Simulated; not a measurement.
# N_O in ZnO (P6_3mc), charge −1

One charge state (−1) of a substitutional impurity in ZnO (P6_3mc), run in a cell of 72 host atoms with 1 O taken out and 1 N put in.

Main program and level: unnamed code; plane-wave PAW DFT, PBE; relaxation and single points of a defect supercell at fixed charge in a uniform background.

## Step 1: The structure

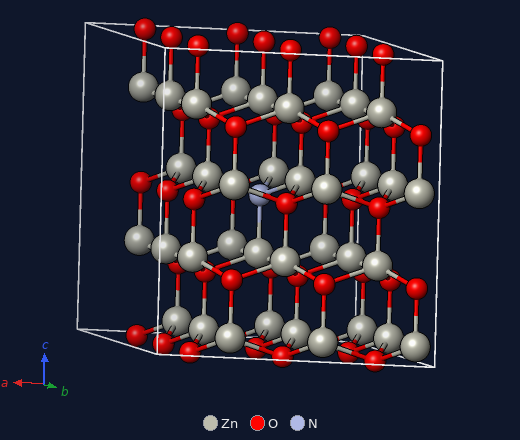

Start, viewed from a free direction; zinc light grey, oxygen red, nitrogen light blue. Some periodic images of atoms are drawn too.

The cell holds 72 atoms: 36 Zn, 35 O and 1 N. Cell: a = 9.840 Å, b = 9.840 Å, c = 10.588 Å, α = 90.0°, β = 90.0°, γ = 120.0°. It derives from ZnO (space group P6_3mc). Nearest the centre at fractional (0.556, 0.444, 0.440): N36 at 0.00 Å, Zn30 at 2.00 Å, Zn62 at 2.00 Å, Zn38 at 2.00 Å, Zn33 at 2.01 Å, O27 at 3.25 Å, O31 at 3.25 Å, O59 at 3.25 Å. The cell carries charge −1.

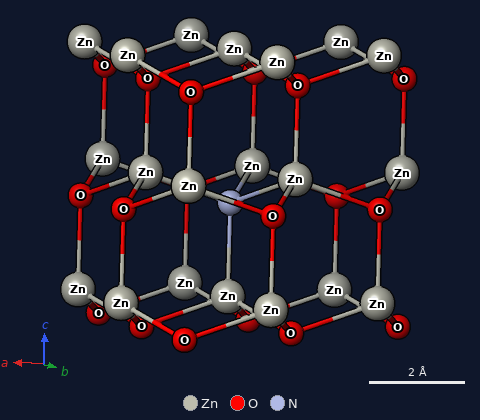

The atoms within 5 Å of the centre.

Coordinates:

```xyz
72
Lattice="9.8399 0.0000 0.0000 -4.9199 8.5216 0.0000 0.0000 0.0000 10.5879" Properties=species:S:1:pos:R:3 pbc="T T T"
Zn    1.6400    0.9468    2.6547
Zn    0.0000    1.8937    0.0077
O     0.0000    1.8937    2.0146
O     1.6400    0.9468    4.6616
Zn    1.6400    0.9468    7.9487
Zn    0.0000    1.8937    5.3017
O     0.0000    1.8937    7.3085
O     1.6400    0.9468    9.9555
Zn    0.0000    3.7874    2.6547
Zn   -1.6400    4.7342    0.0077
O    -1.6400    4.7342    2.0146
O     0.0000    3.7874    4.6616
Zn    0.0000    3.7874    7.9487
Zn   -1.6400    4.7342    5.3017
O    -1.6400    4.7342    7.3085
O     0.0000    3.7874    9.9555
Zn   -1.6400    6.6279    2.6547
Zn   -3.2800    7.5747    0.0077
O    -3.2800    7.5747    2.0146
O    -1.6400    6.6279    4.6616
Zn   -1.6400    6.6279    7.9487
Zn   -3.2800    7.5747    5.3017
O    -3.2800    7.5747    7.3085
O    -1.6400    6.6279    9.9555
Zn    4.9199    0.9468    2.6547
Zn    3.2800    1.8937    0.0077
O     3.2800    1.8937    2.0146
O     4.9199    0.9468    4.6616
Zn    4.9199    0.9468    7.9487
Zn    3.2800    1.8937    5.3017
O     3.2800    1.8937    7.3085
O     4.9199    0.9468    9.9555
Zn    3.2800    3.7874    2.6547
Zn    1.6400    4.7342    0.0077
O     1.6400    4.7342    2.0146
N     3.2800    3.7874    4.6616
Zn    3.2800    3.7874    7.9487
Zn    1.6400    4.7342    5.3017
O     1.6400    4.7342    7.3085
O     3.2800    3.7874    9.9555
Zn    1.6400    6.6279    2.6547
Zn    0.0000    7.5747    0.0077
O     0.0000    7.5747    2.0146
O     1.6400    6.6279    4.6616
Zn    1.6400    6.6279    7.9487
Zn    0.0000    7.5747    5.3017
O     0.0000    7.5747    7.3085
O     1.6400    6.6279    9.9555
Zn    8.1999    0.9468    2.6547
Zn    6.5599    1.8937    0.0077
O     6.5599    1.8937    2.0146
O     8.1999    0.9468    4.6616
Zn    8.1999    0.9468    7.9487
Zn    6.5599    1.8937    5.3017
O     6.5599    1.8937    7.3085
O     8.1999    0.9468    9.9555
Zn    6.5599    3.7874    2.6547
Zn    4.9199    4.7342    0.0077
O     4.9199    4.7342    2.0146
O     6.5599    3.7874    4.6616
Zn    6.5599    3.7874    7.9487
Zn    4.9199    4.7342    5.3017
O     4.9199    4.7342    7.3085
O     6.5599    3.7874    9.9555
Zn    4.9199    6.6279    2.6547
Zn    3.2800    7.5747    0.0077
O     3.2800    7.5747    2.0146
O     4.9199    6.6279    4.6616
Zn    4.9199    6.6279    7.9487
Zn    3.2800    7.5747    5.3017
O     3.2800    7.5747    7.3085
O     4.9199    6.6279    9.9555
```

Screening for the image-charge correction: ε∞ = (5.21, 5.21, 5.27), ε0 = (10.46, 10.46, 11.47), from a response run on this crystal (DFPT, PBE) at that run's own cell.

The cell's shortest repeat is 9.8 Å.

The total moment is held at 2 μB.

## Step 2: Geometry, PBE

Each atom starts 0.03 Å or so off its site in a random direction: a symmetric start keeps its symmetry, and would miss off-centre moves and Jahn–Teller distortions. Forces are taken at the zone centre alone. The cell holds 1 electron more than the neutral one, with a uniform background that keeps it neutral on the whole. The moment is locked at 2 μB to get this spin state; other moments, where tried, are runs of their own.

File qm1_M2.relax_smeared/input.yaml:

```yaml
crystal:
  lattice:
    - [3.27996292, 0.0, 0.0]
    - [-1.63998146, 2.84053121, 0.0]
    - [0.0, 0.0, 5.29396839]
  atoms:
    - { symbol: Zn, position: [0.66666667, 0.33333333, 0.50145862] }
    - { symbol: Zn, position: [0.33333333, 0.66666667, 0.00145862] }
    - { symbol: O, position: [0.33333333, 0.66666667, 0.38054138] }
    - { symbol: O, position: [0.66666667, 0.33333333, 0.88054138] }
  supercell: [3, 3, 2]
  defects: [{ substitution: { at: 35, symbol: "N" } }]
total_charge: -1
basis:
  ecutwfc: 420
  xc_grid: 2
hamiltonian:
  xc: pbe
  pseudopotentials: { kind: paw, paw: { folder: soft_1 } }
kpoints:
  mp_grid: { grid: [1, 1, 1] }
magnetization:
  spin_polarized: true
  initial_magnetization: 2
  spin_locking: { lock_magnetization: hard }
scf:
  occupations: { method: fermi_dirac, width: 0.01 }
  max_iter: 60
output:
  forces: true
  charged_corrections:
    epsilon: [5.21, 5.21, 5.27]
    static_epsilon: [10.46, 10.46, 11.47]
relax:
  f_tol: 0.008
  max_steps: 80
  random_displacement: { amplitude: 0.03, seed: 6 }
checkpoint:
  write: "../qm1_M2.relax_smeared.run"
  compress: false
  write_wavefunctions: true
  write_every: 100000
```

On the command line:

```sh
$ dft run input.yaml --threads 4 --pin off --max-ram 7536MiB --backend cpu --events-out ev --progress --plain --runs-dir out
```

Numbers of over 12 decimals in the logs are rounded to 6 here.

Output:

```text
[... repeated set-up lines and file paths are left out, and long positions are rounded to six places ...]
Engine: dft, aarch64-unknown-linux-gnu
Pseudopotentials: kind: paw
Pseudopotential: Zn, paw, valence charge 12, recommended cutoff 420 eV (normal), soft_1/Zn.paw
Pseudopotential: O, paw, valence charge 6, recommended cutoff 420 eV (normal), soft_1/O.paw
Pseudopotential: N, paw, valence charge 5, recommended cutoff 420 eV (normal), soft_1/N.paw
Functional definition: PBE
  parameter kappa = 0.804
  parameter beta = 0.066725
  exchange = pbe_x(kappa = kappa, mu = beta*pi^2/3)
  correlation = pbe_c(beta = beta)
Crystal: 72 atoms, lattice volume = 887.815 Å³
Basis set: ecut = 420 eV, 17399 PW (Γ), exchange–correlation on 144×144×144 points (8 copies of the dense FFT grid, shifted against one another)
Bands: 397, of which v1, the nominal top of the filled ones, is band 324 counted from 1 (323 counted from 0)
Symmetry: 1 space group operations
k-points: 1
Non-local potential: Zn, projectors of the file, l = 0: 2, l = 1: 2, l = 2: 3, l = 3: 1
Non-local potential: O, projectors of the file, l = 0: 2, l = 1: 2, l = 2: 1
Non-local potential: N, projectors of the file, l = 0: 2, l = 1: 2, l = 2: 1
PAW form: soft (Blöchl's): semilocal exchange-correlation on the pseudo side does not see the compensation charge
PAW one-centre angular grid: Zn, 590 points (default); XC on 64 Gauss nodes
PAW one-centre angular grid: O, 110 points (default); XC on 64 Gauss nodes
PAW one-centre angular grid: N, 110 points (default); XC on 64 Gauss nodes
Initial density: superposition of atomic densities (chi_scale 0.1, normalization cell, long waves kept (reshape's long-wave potential 0.20 eV rms))
Starting moments: Σ|m| = 2 μB on 72 of 72 sites
Initial wavefunctions: pseudopotential atomic-orbital guess
Functional: x = pbe(κ = 0.804, μ = 0.219515), c = pbe(β = 0.066725)
SCF iter   1: F=—  HF=-139747.346126 eV  |F-HF|=—  |Δ(HF+E_count)|=         —  Δρ=5.35e-2 (↑4.96e-2 ↓5.35e-2)  dr2=6.15e1  dr2_m=4.83e-2  M=2.000 μB ∫|m|=2.000 μB  β_m=0.30  ethr=3.10e-3  ⟨swp⟩=7.0  Hψ=3390  notcnv=0
preconditioner: auto → Kerker (q_TF=auto, 2.589 Å⁻¹)  [metal: Δε(μ)=0.005 eV  Ē_g=13.352 eV  σ=0.010 eV  W_gap=0.12  n_scr=242 (ndim 8)  ℏωp=31.7 eV  f_vac=0.001  D(μ)=49.63/eV (n_scr^D=466)]
spin=Collinear: Kerker preconditioning applied to the charge; magnetization (m = ρ↑ − ρ↓) channel mixes plain (no charge-response kernel on spin).
SCF iter   2: F=—  HF=-139735.577687 eV  |F-HF|=—  |Δ(HF+E_count)|=    1.18e1  Δρ=2.79e-2 (↑2.56e-2 ↓2.79e-2)  dr2=2.19e1  dr2_m=1.65e-2  M=2.000 μB ∫|m|=2.000 μB  β_m=0.43  ethr=3.10e-3  ⟨swp⟩=2.0  Hψ=1510  notcnv=0  defer=128
SCF iter   3: F=—  HF=-139731.496963 eV  |F-HF|=—  |Δ(HF+E_count)|=    4.08e0  Δρ=1.10e-2 (↑9.34e-3 ↓1.10e-2)  dr2=4.14e0  dr2_m=5.57e-2  M=2.000 μB ∫|m|=2.004 μB  β_m=0.57  ethr=3.10e-3  ⟨swp⟩=2.0  Hψ=931  notcnv=0  defer=128
SCF iter   4: F=—  HF=-139731.048576 eV  |F-HF|=—  |Δ(HF+E_count)|=   4.48e-1  Δρ=4.82e-3 (↑4.76e-3 ↓4.82e-3)  dr2=1.77e0  dr2_m=1.11e-3  M=2.000 μB ∫|m|=2.006 μB  β_m=0.60  ethr=6.38e-4  ⟨swp⟩=2.0  Hψ=1262  notcnv=0  defer=128
SCF iter   5: F=—  HF=-139731.109371 eV  |F-HF|=—  |Δ(HF+E_count)|=   6.08e-2  Δρ=4.38e-3 (↑3.05e-3 ↓4.38e-3)  dr2=4.44e-1  dr2_m=2.62e-2  M=2.000 μB ∫|m|=2.021 μB  β_m=0.80  ethr=2.74e-4  ⟨swp⟩=2.0  Hψ=931  notcnv=0  defer=128
SCF iter   6: F=—  HF=-139731.191391 eV  |F-HF|=—  |Δ(HF+E_count)|=   8.20e-2  Δρ=1.83e-3 (↑1.46e-3 ↓1.83e-3)  dr2=1.01e-1  dr2_m=1.96e-3  M=2.000 μB ∫|m|=2.039 μB  β_m=0.76  ethr=6.85e-5  ⟨swp⟩=3.0  Hψ=1266  notcnv=0  defer=128
SCF iter   7: F=—  HF=-139731.189503 eV  |F-HF|=—  |Δ(HF+E_count)|=   1.89e-3  Δρ=9.95e-4 (↑9.03e-4 ↓9.95e-4)  dr2=5.44e-2  dr2_m=7.64e-4  M=2.000 μB ∫|m|=2.051 μB  β_m=0.72  ethr=1.56e-5  ⟨swp⟩=2.0  Hψ=1271  notcnv=0  defer=128
SCF iter   8: F=—  HF=-139731.187702 eV  |F-HF|=—  |Δ(HF+E_count)|=   1.80e-3  Δρ=5.33e-4 (↑4.05e-4 ↓5.33e-4)  dr2=2.52e-2  dr2_m=2.63e-4  M=2.000 μB ∫|m|=2.053 μB  β_m=0.76  ethr=8.40e-6  ⟨swp⟩=2.0  Hψ=1262  notcnv=0  defer=128
SCF iter   9: F=—  HF=-139731.186025 eV  |F-HF|=—  |Δ(HF+E_count)|=   1.68e-3  Δρ=4.35e-4 (↑2.82e-4 ↓4.35e-4)  dr2=1.04e-2  dr2_m=1.90e-4  M=2.000 μB ∫|m|=2.056 μB  β_m=0.76  ethr=3.89e-6  ⟨swp⟩=2.0  Hψ=1510  notcnv=0  defer=128
SCF iter  10: F=—  HF=-139731.184349 eV  |F-HF|=—  |Δ(HF+E_count)|=   1.68e-3  Δρ=3.96e-4 (↑1.92e-4 ↓3.96e-4)  dr2=5.01e-3  dr2_m=2.73e-4  M=2.000 μB ∫|m|=2.057 μB  β_m=0.88  ethr=1.61e-6  ⟨swp⟩=2.0  Hψ=1264  notcnv=0  defer=128
SCF iter  11: F=—  HF=-139731.184511 eV  |F-HF|=—  |Δ(HF+E_count)|=   1.62e-4  Δρ=2.92e-4 (↑2.05e-4 ↓2.92e-4)  dr2=2.49e-3  dr2_m=7.61e-5  M=2.000 μB ∫|m|=2.056 μB  β_m=0.76  ethr=7.73e-7  ⟨swp⟩=2.0  Hψ=1262  notcnv=0  defer=128
SCF iter  12: F=—  HF=-139731.184088 eV  |F-HF|=—  |Δ(HF+E_count)|=   4.23e-4  Δρ=2.33e-4 (↑7.55e-5 ↓2.33e-4)  dr2=1.28e-3  dr2_m=9.81e-5  M=2.000 μB ∫|m|=2.055 μB  β_m=0.83  ethr=3.84e-7  ⟨swp⟩=2.0  Hψ=1244  notcnv=0  defer=128
SCF iter  13: F=—  HF=-139731.184202 eV  |F-HF|=—  |Δ(HF+E_count)|=   1.14e-4  Δρ=1.03e-4 (↑7.25e-5 ↓1.03e-4)  dr2=5.11e-4  dr2_m=1.55e-5  M=2.000 μB ∫|m|=2.055 μB  β_m=0.91  ethr=1.98e-7  ⟨swp⟩=2.0  Hψ=1281  notcnv=0  defer=128
SCF iter  14: F=—  HF=-139731.184170 eV  |F-HF|=—  |Δ(HF+E_count)|=   3.14e-5  Δρ=8.95e-5 (↑6.95e-5 ↓8.95e-5)  dr2=3.35e-4  dr2_m=6.01e-6  M=2.000 μB ∫|m|=2.055 μB  β_m=0.84  ethr=7.89e-8  ⟨swp⟩=2.0  Hψ=1286  notcnv=0  defer=128
SCF iter  15: F=—  HF=-139731.184124 eV  |F-HF|=—  |Δ(HF+E_count)|=   4.66e-5  Δρ=7.02e-5 (↑4.19e-5 ↓7.02e-5)  dr2=1.20e-4  dr2_m=6.89e-6  M=2.000 μB ∫|m|=2.055 μB  β_m=0.87  ethr=5.17e-8  ⟨swp⟩=2.0  Hψ=1244  notcnv=0  defer=128
SCF iter  16: F=—  HF=-139731.184136 eV  |F-HF|=—  |Δ(HF+E_count)|=   1.25e-5  Δρ=5.77e-5 (↑2.93e-5 ↓5.77e-5)  dr2=6.63e-5  dr2_m=5.50e-6  M=2.000 μB ∫|m|=2.055 μB  β_m=0.85  ethr=1.86e-8  ⟨swp⟩=2.0  Hψ=1245  notcnv=0  defer=128
SCF iter  17: F=—  HF=-139731.184146 eV  |F-HF|=—  |Δ(HF+E_count)|=   9.87e-6  Δρ=7.61e-5 (↑1.84e-5 ↓7.61e-5)  dr2=5.67e-5  dr2_m=1.15e-5  M=2.000 μB ∫|m|=2.055 μB  β_m=0.92  ethr=1.02e-8  ⟨swp⟩=2.0  Hψ=1287  notcnv=0  defer=128
SCF iter  18: F=—  HF=-139731.184164 eV  |F-HF|=—  |Δ(HF+E_count)|=   1.82e-5  Δρ=6.22e-5 (↑2.69e-5 ↓6.22e-5)  dr2=5.25e-5  dr2_m=6.63e-6  M=2.000 μB ∫|m|=2.055 μB  β_m=0.88  ethr=8.76e-9  ⟨swp⟩=2.5  Hψ=1569  notcnv=0  defer=128
SCF iter  19: F=—  HF=-139731.184175 eV  |F-HF|=—  |Δ(HF+E_count)|=   1.05e-5  Δρ=5.99e-5 (↑2.65e-5 ↓5.99e-5)  dr2=4.72e-5  dr2_m=5.44e-6  M=2.000 μB ∫|m|=2.055 μB  β_m=0.76  ethr=8.10e-9  ⟨swp⟩=2.5  Hψ=1583  notcnv=0  defer=128
[...]
[... the SCF cycles and remarks between the steps are left out from here to the last step ...]
relax step   2: F+E_penalty+E_count = -139731.41033288 eV  Δ(F+E_penalty+E_count) = -2.262e-1 eV  max|allowed force component| = 5.583e-1 eV/Å  Δτ_max = 0.0275 Å  (7 SCF iters, dr2 threshold 4.77e-5 eV, accepted)
relax step   3: F+E_penalty+E_count = -139731.55131761 eV  Δ(F+E_penalty+E_count) = -1.410e-1 eV  max|allowed force component| = 5.106e-1 eV/Å  Δτ_max = 0.0666 Å  (8 SCF iters, dr2 threshold 1.95e-5 eV, accepted)
relax step   4: F+E_penalty+E_count = -139731.55614505 eV  Δ(F+E_penalty+E_count) = -4.827e-3 eV  max|allowed force component| = 1.910e-1 eV/Å  Δτ_max = 0.0502 Å  (8 SCF iters, dr2 threshold 1.00e-4 eV, accepted)
relax step   5: F+E_penalty+E_count = -139731.55592919 eV  Δ(F+E_penalty+E_count) = +2.159e-4 eV  max|allowed force component| = 1.587e-1 eV/Å  Δτ_max = 0.0607 Å  (9 SCF iters, dr2 threshold 5.10e-6 eV, rejected (line search))
relax step   6: F+E_penalty+E_count = -139731.56795313 eV  Δ(F+E_penalty+E_count) = -1.181e-2 eV  max|allowed force component| = 2.117e-2 eV/Å  Δτ_max = 0.0240 Å  (11 SCF iters, accepted)
relax step   7: F+E_penalty+E_count = -139731.56816192 eV  Δ(F+E_penalty+E_count) = -2.088e-4 eV  max|allowed force component| = 8.406e-3 eV/Å  Δτ_max = 0.0043 Å  (8 SCF iters, accepted)
SCF iter   1: F=—  HF=-139731.567965 eV  |F-HF|=—  |Δ(HF+E_count)|=         —  Δρ=6.30e-5 (↑4.15e-5 ↓6.30e-5)  dr2=3.60e-5  dr2_m=5.31e-6  M=2.000 μB ∫|m|=2.042 μB  β_m=0.30  ethr=6.26e-8  ⟨swp⟩=5.0  Hψ=1960  notcnv=0  defer=128
SCF iter   2: F=—  HF=-139731.568206 eV  |F-HF|=—  |Δ(HF+E_count)|=   2.41e-4  Δρ=4.58e-5 (↑3.05e-5 ↓4.58e-5)  dr2=1.86e-5  dr2_m=3.02e-6  M=2.000 μB ∫|m|=2.042 μB  β_m=0.65  ethr=5.56e-9  ⟨swp⟩=1.5  Hψ=915  notcnv=0  defer=128
SCF iter   3: F=—  HF=-139731.568204 eV  |F-HF|=—  |Δ(HF+E_count)|=   1.33e-6  Δρ=2.45e-5 (↑7.92e-6 ↓2.45e-5)  dr2=6.86e-6  dr2_m=1.02e-6  M=2.000 μB ∫|m|=2.042 μB  β_m=0.57  ethr=2.87e-9  ⟨swp⟩=2.0  Hψ=1245  notcnv=0  defer=128
SCF iter   4: F=—  HF=-139731.568204 eV  |F-HF|=—  |Δ(HF+E_count)|=   5.84e-7  Δρ=6.32e-6 (↑3.33e-6 ↓6.32e-6)  dr2=5.65e-7  dr2_m=1.04e-7  M=2.000 μB ∫|m|=2.042 μB  β_m=0.78  ethr=1.06e-9  ⟨swp⟩=2.0  Hψ=1300  notcnv=0  defer=128
SCF iter   5: F=—  HF=-139731.568204 eV  |F-HF|=—  |Δ(HF+E_count)|=   3.02e-8  Δρ=4.72e-6 (↑2.67e-6 ↓4.72e-6)  dr2=3.88e-7  dr2_m=2.75e-8  M=2.000 μB ∫|m|=2.042 μB  β_m=0.66  ethr=8.71e-11  ⟨swp⟩=2.0  Hψ=1308  notcnv=0  defer=128
SCF iter   6: F=-139731.568204 eV  HF=-139731.568204 eV  |F-HF|=5.27e-9  |Δ(HF+E_count)|=   7.19e-8  Δρ=7.95e-7 (↑6.31e-7 ↓7.95e-7)  dr2=1.62e-8  dr2_m=3.63e-10  M=2.000 μB ∫|m|=2.042 μB  ethr=9.88e-12  ⟨swp⟩=2.0  Hψ=2754  notcnv=0
SCF 8 converged in 6 iterations: F = -139731.568204 eV  dr2 = 1.62e-8
relax step   8: F+E_penalty+E_count = -139731.56820366 eV  Δ(F+E_penalty+E_count) = -4.174e-5 eV  max|allowed force component| = 5.042e-3 eV/Å  Δτ_max = 0.0015 Å  (6 SCF iters, accepted)
NSCF: frozen V_eff on 1 k-points
the band table was solved once a step of the walk had ended and its energy, with any forces and stress, was formed, with the checks that follow a solve (2679 applications of the Hamiltonian). They found nothing against the state; [...]
SCF converged after 6 iterations
Stability checked in part: among states of this total moment the steps that led to this state did not find it unstable. No probe was made; neither looks for a lower state of another moment (fixed_total_moment; see scf.lower_state_search)
Magnetization: 2.0000 μB (325.0000 up, 323.0000 down)
Absolute magnetization: 2.0567 μB (∫|ρ↑−ρ↓|, with the PAW one-centre terms)
Spin contamination: 0.0027 ħ² per cell (⟨S²⟩ above its minimum at these occupations)
Per-site moments (μB) at R_I (Å): [(0.00580382, 0.823973), (0.00308085, 0.824033), (0.00511514, 0.824762), [... 69 left out ...]
Free energy (F): -139731.568204 eV
Harris-Foulkes:  -139731.568204 eV  (|F-HF|=5.27e-9)
Internal energy: -139731.567724 eV  (E = F + TS)
E sigma→0 (E₀):  -139731.567964 eV
Entropy (-TS):   -0.000480 eV (-0.007 meV/atom)
Fermi energy:    7.234162 (↑ 8.741705, ↓ 6.983000) eV
--- Per-component energies (eV) ---
  E_band       = 903.658556
  E_kinetic    = 11283.192429
  E_local      = -80736.653850  (includes V_loc(G=0)·N_el)
  E_nonlocal   = 31583.556637
  E_hartree    = 30322.600868
  E_xc         = -5358.733479
  E_vxc        = -5070.858845  (∫ρ·V_xc dr)
  E_paw        = -74233.176120  (= ΣΔE_a)
  E_vpaw       = -16800.797434  (= ΣTr[D̂ρ^β])
  E_aug_tail   = 0.017685  (compensation charges beyond the density's cutoff)
  E_ewald      = -52592.371894
  E_smearing   = -0.000480  (= −TS)
  E_closure    = -0.000000  (closes the sum)
  E_deformation_potential = -13.543335  (in the stress; not in F)
  Σ components = -139731.568204   (vs F -139731.568204, Δ=0.00e0)
--- Forces (eV/Å), atoms counted from 1 ---
  atom   1  Zn    -0.00026921    -0.00033927    -0.00020486
  atom   2  Zn     0.00018012     0.00004894     0.00000511
  [... 24 atoms left out ...]
  atom  27  O      0.00057277     0.00005672    -0.00069513
  [... 2 atoms left out ...]
  atom  30  Zn    -0.00222168    -0.00226091    -0.00191019
  atom  31  O      0.00008875     0.00114440    -0.00065676
  [... 1 atom left out ...]
  atom  33  Zn    -0.00266112    -0.00322736     0.00082427
  [... 2 atoms left out ...]
  atom  36  N      0.00504139     0.00190604    -0.00012312
  [... 1 atom left out ...]
  atom  38  Zn    -0.00164677     0.00068403     0.00158341
  atom  39  O     -0.00004928    -0.00033051    -0.00057534
  [... 19 atoms left out ...]
  atom  59  O      0.00118768     0.00060884    -0.00011421
  [... 2 atoms left out ...]
  atom  62  Zn    -0.00481708    -0.00021739    -0.00058075
  atom  63  O      0.00086220     0.00013304     0.00185959
  [... 9 atoms left out ...]
  max |Σ_I F_I| component: 3.56e-5 eV/Å
--- Charged-cell corrections in eV (Makov–Payne, q = -1.000 e, ε = [10.460, 10.460, 11.470]) ---
  F (periodic)     = -139731.568204  (uncorrected; the corrections below are reported, never added to it)
  E_corr1          = +0.197995  (monopole, q²α_M/2ε̄L, of the cell on which ε is isotropic)
  F Makov-Payne    = -139731.370209  (F + E_corr1; no measured alignment; for a localised charge, not one spread in a band: unchecked)
  no potential alignment in this run, which stands beside a crystal: run the host's input off dft write-host-input, and read the two finished runs by dft place-levels (neither reads a slab, a wire or a sheet, whose cell leaves a vacuum)
--- Band table (eV) ---
  k-point 0 ↑: bands = ["-11.1190", "-10.8028", "-10.7807", "-10.7103", [... 389 left out ...] "15.4448", "15.4728", "15.6536", "15.7124"]
  k-point 0 ↓: bands = ["-11.0892", "-10.7631", "-10.7603", "-10.6634", [... 389 left out ...] "15.4928", "15.5263", "15.7921", "15.8662"]
--- Relaxed structure (8 steps of the walk, 7 accepted, 0 SCFs on fresh bases) ---
  F+E_penalty+E_count = -139731.56820366 eV   max|allowed force component| = 5.042e-3 eV/Å
  atoms:
    - { symbol: Zn, position: [0.224459, 0.112553, 0.250495] }
    - { symbol: Zn, position: [0.111368, 0.222528, 0.001322] }
    [... 24 atoms left out ...]
    - { symbol: O, position: [0.445694, 0.223643, 0.188150] }
    [... 2 atoms left out ...]
    - { symbol: Zn, position: [0.447853, 0.226897, 0.503755] }
    - { symbol: O, position: [0.443926, 0.220226, 0.692016] }
    [... 1 atom left out ...]
    - { symbol: Zn, position: [0.557044, 0.445731, 0.255039] }
    [... 2 atoms left out ...]
    - { symbol: N, position: [0.556320, 0.445287, 0.439086] }
    [... 1 atom left out ...]
    - { symbol: Zn, position: [0.443165, 0.548596, 0.498280] }
    - { symbol: O, position: [0.443311, 0.555979, 0.689774] }
    [... 19 atoms left out ...]
    - { symbol: O, position: [0.779487, 0.556219, 0.186579] }
    [... 2 atoms left out ...]
    - { symbol: Zn, position: [0.773422, 0.548208, 0.498717] }
    - { symbol: O, position: [0.779843, 0.555769, 0.689709] }
    [... 9 atoms left out ...]
```

Wall time 2.9 min (4 threads of Arm Neoverse V2, shared host); peak memory 2.3 GiB; 11 min of CPU time.

(Continued in part 2 of 2.)

[Logs are printed without paths, hosts, clocks, repeated set-up lines and the standing remarks that a program may print on its own settings, such as how far it seeks lower states.]

[Hosts, paths, dates, database ids (printed as entryN), source tags and the programs' standing remarks are cut or masked in the printed files.]

[A defect's name tells the site on which it was built; relaxed atoms can leave that site.]

[For some hosts the program warned that the k-mesh of the response run may be too coarse for force constants and the static dielectric constant; such warnings are not shown here.]
